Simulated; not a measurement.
**Single-point calculation of TaN**

The run: single-point calculation of TaN (P-6m2, 2 atoms in the cell). Method and program: DFT PBE, scalar-relativistic, plane waves, PAW, spin-polarised.

The structure derives from an entry of the Crystallography Open Database. It belongs to a series of runs on one base structure; here: the base's level on the hybrids' mesh. Figures and captions count atoms from 1; the log counts them from 0 in places.

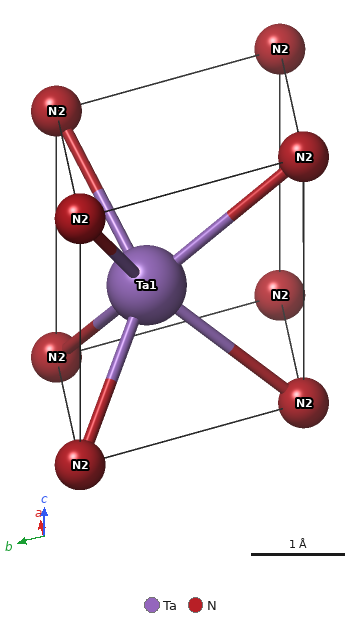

The input geometry (ball-and-stick view of the cell of the calculation, seen at an oblique angle; atoms are numbered from 1 in the order of the input). An atom can appear more than once, as a periodic image. Near neighbours in the periodic cell (some may lie outside the picture): Ta has 6 N at 2.23 Å and 8 Ta at 2.89 to 2.94 Å; N has 6 Ta at 2.23 Å.

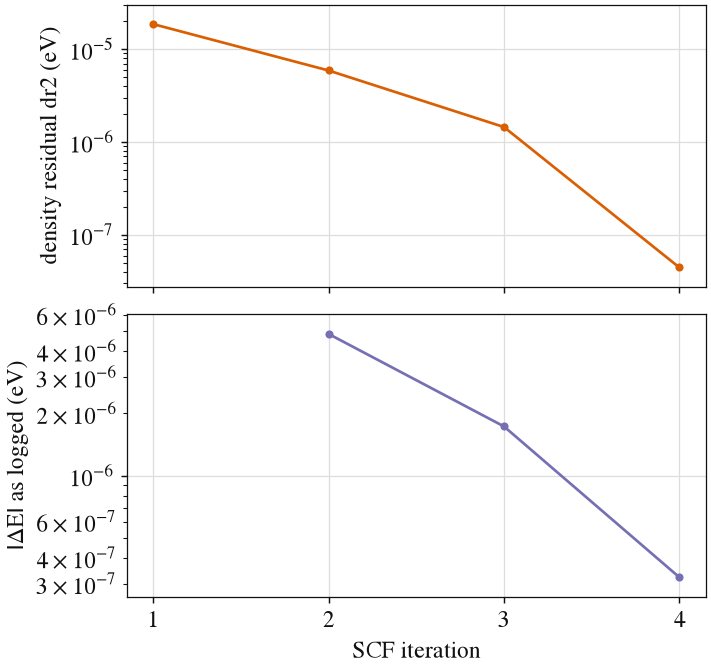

Convergence of the self-consistent field: density residual dr2 and size of the energy change against the SCF iteration. The residual falls at every step.

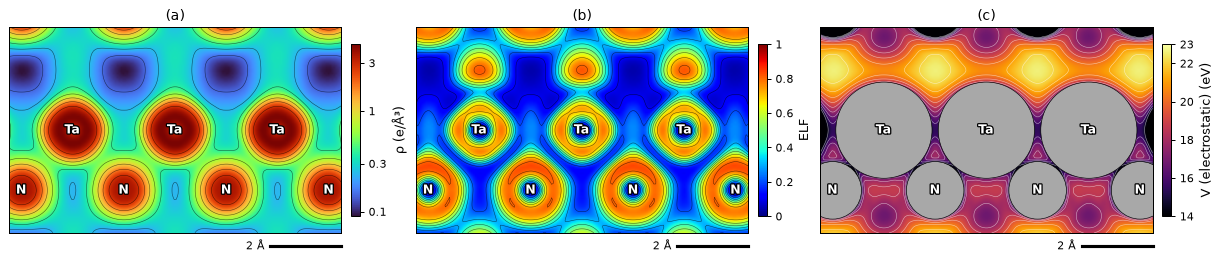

(a) valence electron density; (b) electron localisation function; (c) electrostatic potential (local pseudopotential plus Hartree) felt by an electron on the (110) plane of the conventional cell. Grey discs, where drawn, cover atomic cores. The section cuts through Ta and N sites. Ta–N (2.23 Å): the density is about 0.54 e/Å³ at the midpoint; the ELF is about 0.20 at the midpoint (no shared pair; the contact is polar). Ta–Ta (2.89 Å): ρ is about 0.29 e/Å³ halfway; the ELF is about 0.25 at the midpoint; no shared electron pair. Away from the nuclei the density in this plane falls to 0.09 e/Å³ at its lowest. The strong features right at Ta lie inside the PAW spheres (semicore, d or f shells) and say nothing about bonding. Outside the cores the potential energy rises away from the atoms and is highest about 1.7 Å from the nearest atoms; outside the discs it spans about 9 eV, and its zero is arbitrary. The fields are those of the smooth PAW valence density.

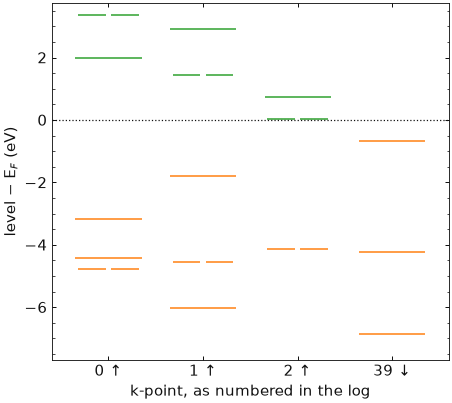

Kohn–Sham levels near the Fermi level (dotted) at the few k-points that the log prints; levels within 0.02 eV of each other stand side by side. The system is metallic on the full mesh.

The input that produced these results follows, with the program's output.

The input:
```yaml
crystal:
  lattice:
    - [2.936126982, 0.0, 0.0]
    - [-1.4680634909, 2.5427605552, 0.0]
    - [0.0, 0.0, 2.8866838206]
  atoms:
    - { symbol: Ta, position: [0.3333333333, 0.6666666667, 0.5], spin: 0.05 }
    - { symbol: "N", position: [0.0, 0.0, 0.0] }
basis:
  ecutwfc: 420
  ecutrho_ratio: 4
kpoints:
  mp_grid: { grid: [8, 8, 6] }
hamiltonian:
  xc: pbe
scf:
  occupations: { method: gaussian, width: 0.05 }
  lower_state_search: "off"
output:
  forces: true
  stress: true
  eigenvalues: true
  populations: true
  write_density: true
  write_potential: true
  elf: true
  volumetric_format: npy
magnetization:
  spin_polarized: true
checkpoint:
  read: start.run
  write: ck
  compress: false
  write_wavefunctions: false
  write_every: 100000
```

Run as:
```bash
dft run input.yaml --threads 4 --pin off --max-ram 8192MiB --backend cpu --events-out ev --progress --plain --runs-dir out
```

Log:
```
Engine: dft, aarch64-unknown-linux-gnu
Pseudopotentials: kind: paw
Pseudopotential: Ta, paw, valence charge 13, recommended cutoff 420 eV (normal), Ta.paw
Pseudopotential: N, paw, valence charge 5, recommended cutoff 420 eV (normal), N.paw
Functional definition: PBE
  parameter kappa = 0.804
  parameter beta = 0.06672455060314922
  exchange = pbe_x(kappa = kappa, mu = beta*pi^2/3)
  correlation = pbe_c(beta = beta)
Crystal: 2 atoms, lattice volume = 21.552 Å³
Basis set: ecut = 420 eV, 405 PW (Γ), exchange–correlation on 40×40×40 points (8 copies of the dense FFT grid, shifted against one another)
Bands: 14, of which v1, the nominal top of the filled ones, is band 9 counted from 1 (8 counted from 0)
Symmetry: 12 space group operations
Space group: P-6m2 (ITA 187), of the structure as read, at distance tolerance 2.8e-5 Å
Magnetic group: BNS 187.209 (UNI 1439), of the structure as read, at distance tolerance 2.8e-5 Å
k-points: 40 of 384 (time reversal used)
Non-local potential: Ta, projectors of the file, l = 0: 3, l = 1: 2, l = 2: 2, l = 3: 1
Non-local potential: N, projectors of the file, l = 0: 2, l = 1: 2, l = 2: 1
PAW form: soft (Blöchl's): semilocal exchange-correlation on the pseudo side does not see the compensation charge
PAW one-centre angular grid: Ta, 590 points (default); XC on 64 Gauss nodes
PAW one-centre angular grid: N, 110 points (default); XC on 64 Gauss nodes
Initial density: read from a saved state, or passed on in memory by an earlier SCF of this step, an earlier step, the calling program or the single point that the run made first
Starting moments: Σ|m| = 0.05 μB on 1 of 2 sites; this step starts from the density that it was given
Initial wavefunctions: pseudopotential atomic-orbital guess
Functional: x = pbe(κ = 0.804, μ = 0.2195149727645171), c = pbe(β = 0.06672455060314922)
iter 1 solved again at ethr=1.97e-7 eV; its pass at ethr=3.10e-3 eV (dr2=3.54e-5 eV) is discarded
SCF iter   1: F=—  HF=-10318.526551 eV  |F-HF|=—  |Δ(HF+E_count)|=         —  Δρ=1.84e-4 (↑1.84e-4 ↓1.84e-4)  dr2=1.86e-5  dr2_m=1.28e-14  M=-0.000 μB ∫|m|=0.000 μB  β_m=0.30  ethr=1.97e-7  ⟨swp⟩=2.9  Hψ=8618  notcnv=0
preconditioner: auto → none  [insulator: Δε(μ)=0.321 eV  Ē_g=11.980 eV  σ=0.050 eV  W_gap=0.75  n_scr=8 (ndim 8)  ℏωp=25.3 eV  f_vac=0.000  D(μ)=0.19/eV (n_scr^D=0)  ε∞_Penn≈5.5]
SCF iter   2: F=—  HF=-10318.526546 eV  |F-HF|=—  |Δ(HF+E_count)|=   4.84e-6  Δρ=1.12e-4 (↑1.12e-4 ↓1.12e-4)  dr2=5.89e-6  dr2_m=1.10e-14  M=-0.000 μB ∫|m|=0.000 μB  β_m=0.46  ethr=1.03e-7  ⟨swp⟩=1.0  Hψ=1120  notcnv=0
SCF iter   3: F=—  HF=-10318.526544 eV  |F-HF|=—  |Δ(HF+E_count)|=   1.73e-6  Δρ=4.46e-5 (↑4.46e-5 ↓4.46e-5)  dr2=1.45e-6  dr2_m=4.07e-15  M=-0.000 μB ∫|m|=0.000 μB  β_m=0.40  ethr=3.27e-8  ⟨swp⟩=2.7  Hψ=1836  notcnv=0
SCF iter   4: F=-10318.526544 eV  HF=-10318.526544 eV  |F-HF|=6.54e-9  |Δ(HF+E_count)|=   3.23e-7  Δρ=1.09e-5 (↑1.09e-5 ↓1.09e-5)  dr2=4.46e-8  dr2_m=3.00e-15  M=-0.000 μB ∫|m|=0.000 μB  ethr=5.56e-10  ⟨swp⟩=6.4  Hψ=6143  notcnv=0
WARN: the starting moments were not kept: the SCF closed with an absolute magnetisation of 3.2e-8 μB, where they sum to 0.05 μB in size (1 site). That is at most 0.1 of that sum. Measured as dr2_m measures the in/out step, that magnetisation stands 2.7e-16 eV from none, at or under the dr2_threshold of 1.0e-7 eV: it is no larger than a step whose dr2_m would equal this threshold. The system may hold no moment; this SCF shows only that its start led to no more than that. This SCF took its magnetisation from a saved state (the deck's checkpoint.read, a session's seed or a resume), or from the single point or search that the run made first, and not from the starting moments. Where the run's atoms have moved since that state, how it is taken is a key of its own (checkpoint.density_extrapolation: follow_atoms, where typed, takes the whole of its magnetisation to them with its atoms, but for some exceptions; the density_extrapolation keyword of a session's seed is the same key). To be rid of a resumed run's state, run its deck in a fresh run directory. To be rid of the state of a single point that the run made first, give starting moments in the input or, where a deck that gives them still makes one, type scf.lower_state_search: off. To try another start, run it without that state.
SCF 1 converged in 4 iterations: F = -10318.526544 eV  dr2 = 4.46e-8
  greatest PAW one-centre occupation: 0.999 electrons in one spin orbital (limit 2), on the Ta atom at site 0 (counted from 0), in its partial waves of l = 0
SCF converged after 4 iterations
Magnetization: -0.0000 μB (9.0000 up, 9.0000 down)
Absolute magnetization: 0.0000 μB (∫|ρ↑−ρ↓|, with the PAW one-centre terms)
Spin contamination: 0.0000 ħ² per cell (⟨S²⟩ above its minimum at these occupations)
Per-site moments (μB) at R_I (Å): [(1.3782850317280967e-9, 0.9183893325308505), (-4.322246285579263e-9, 0.9183893325308505)]
Free energy (F): -10318.526544 eV
Harris-Foulkes:  -10318.526544 eV  (|F-HF|=6.54e-9)
Internal energy: -10318.526310 eV  (E = F + TS)
E sigma→0 (E₀):  -10318.526427 eV
Entropy (-TS):   -0.000234 eV (-0.117 meV/atom)
Fermi energy:    20.458988 eV
--- Per-component energies (eV) ---
  E_band       = -52.008109
  E_kinetic    = 499.811556
  E_local      = -602.952833  (includes V_loc(G=0)·N_el)
  E_nonlocal   = 59.776579
  E_hartree    = 203.355815
  E_xc         = -280.128421
  E_vxc        = -282.607528  (∫ρ·V_xc dr)
  E_paw        = -8524.282732  (= ΣΔE_a)
  E_vpaw       = -132.747463  (= ΣTr[D̂ρ^β])
  E_aug_tail   = 0.000200  (compensation charges beyond the density's cutoff)
  E_ewald      = -1674.106474
  E_smearing   = -0.000234  (= −TS)
  E_closure    = -0.000000  (closes the sum)
  Σ components = -10318.526544   (vs F -10318.526544, Δ=0.00e0)
--- Forces (eV/Å), atoms counted from 1 ---
  atom   1  Ta    -0.00000000     0.00000000     0.00000000
  atom   2  N     -0.00000000     0.00000000     0.00000000
  max |Σ_I F_I| component: 2.96e-16 eV/Å
--- Stress (GPa, compression-positive) ---
        4.960242      -0.000000       0.000000
       -0.000000       4.960242       0.000000
        0.000000       0.000000       3.972773
  P = ⅓ Tr σ = 4.6311 GPa (46.311 kbar)
--- Band table (eV; the first three rows and the last of 80) ---
  k-point 0 ↑: bands = ["-48.2027", "-14.5556", "-14.2848", "-14.2848", "2.4838", "15.6874", "15.6874", "16.0353", "17.2929", "22.4560", "23.8095", "23.8095", "24.2559", "24.2559"]
  k-point 1 ↑: bands = ["-48.1902", "-14.7986", "-14.2650", "-14.2650", "3.0275", "14.4303", "15.9018", "15.9018", "18.6730", "21.9133", "21.9133", "23.3616", "25.1454", "25.1454"]
  k-point 2 ↑: bands = ["-48.1653", "-15.2563", "-14.2252", "-14.2252", "4.2791", "12.1012", "16.3268", "16.3268", "20.4828", "20.4828", "21.1886", "24.3410", "24.3410", "25.3888"]
  k-point 39 ↓: bands = ["-48.0702", "-15.1797", "-14.9891", "-14.7248", "4.5000", "12.2024", "13.5911", "16.2190", "19.7705", "24.6401", "25.4504", "26.8026", "27.7179", "29.7792"]
--- Löwdin populations: 2 sites ---
  site symbol       q [e]    m [muB]
     0     Ta     12.2273     0.0000
     1      N      5.6851    -0.0000
  spilling = 0.004870 (of n_electrons = 18.000000)
```

File populations.tsv:
```
# site	symbol	l	j	q_up	q_dn
# orbitals = lowdin
# n_electrons = 18.000000
# spilling = 0.004870
0	Ta	0_5S	-	0.974088	0.974088
0	Ta	0_6S	-	0.270897	0.270897
0	Ta	1_5P	-	2.991814	2.991814
0	Ta	2_5D	-	1.876848	1.876848
1	N	0_2S	-	0.742392	0.742392
1	N	1_2P	-	2.100135	2.100135
```

Summary:

| quantity | value |
| --- | --- |
| outcome | converged |
| space group (tolerance 0.01 Å) | P-6m2 (187) |
| electrons treated | 18 |
| free energy | −10318.5265 eV |
| Fermi energy | 20.459 eV |
| gap on the k-point mesh | none (metallic) |
| net moment of the cell | 0.00 μB |
| integrated absolute moment | 0.00 μB |
| pressure | 4.63 GPa |
| largest force (length of the vector) | under 0.001 eV/Å |
| hardware | 4 threads of Arm Neoverse V2, 24 GiB of memory available, shared host |
| wall time | 0.91 s (CPU time 2.8 s) |
| peak memory | 0.28 GiB |

Notes:

The program warns: some starting moments were not kept; the state was not tested for a lower one. Spin–orbit coupling is left out, which matters for Ta.
